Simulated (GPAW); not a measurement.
# X-ray absorption near the Ti L₃ edge of Ti₃InC with and without a core hole

Ti₃InC (space group Pm3̄m, No. 221), a = 4.236 Å. Nearest to the absorbing atom are two C at 2.12 Å. The Ti L₃ edge was computed with LDA in GPAW, from dipole transitions into the empty bands. Each line is drawn as a Gaussian of 0.9 eV full width that widens to 3.5 eV at 25 eV.

Both curves are for the same site and scaled to the same mean over the first 20 eV, so a change of the whole doesn't show. Each counts energy from its own Fermi level.

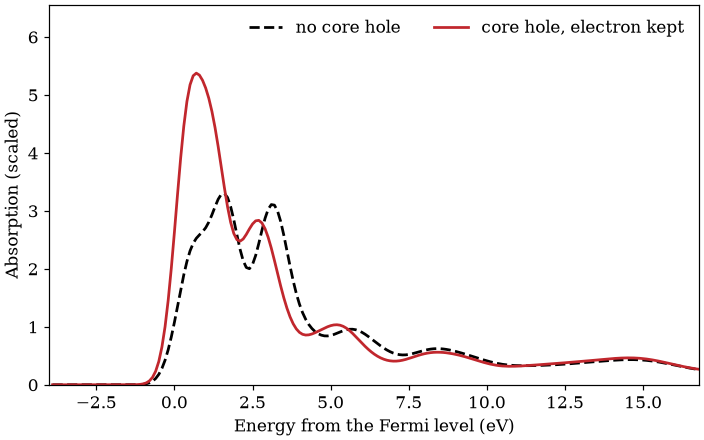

With the hole, the first 6 eV of the scaled curve hold 22 % more weight than without it. Point by point the curves differ by up to 54 % of the greatest height. A core hole attracts the excited electron and pulls the empty states of its atom down. The L₂ edge, which follows at higher energy, isn't included. The coupling between the 2p hole and the 3d electrons, which reshapes the L edges of such metals, is left out. Only 7.3 Å part a hole from its images, so a larger cell could change the shape somewhat. The run says nothing on whether this crystal structure is the stable one.

Wall times of the underlying runs (GPAW, LDA, Ti3InC, cutoff 430 eV), all on 4 MPI ranks of Arm Neoverse V2, shared host:

| run | atoms | k-mesh | spectrum's k-mesh | empty bands | core hole | wall time |
| --- | --- | --- | --- | --- | --- | --- |
| SCF | 5 | 6×6×6 | – | – | – | 18 s |
| core-level spectrum | 5 | 8×8×8 | 7×7×7 | 63 | – | 57 s |
| core-level spectrum | 20 | 4×4×4 | 5×5×5 | 243 | XCH | 16 min |
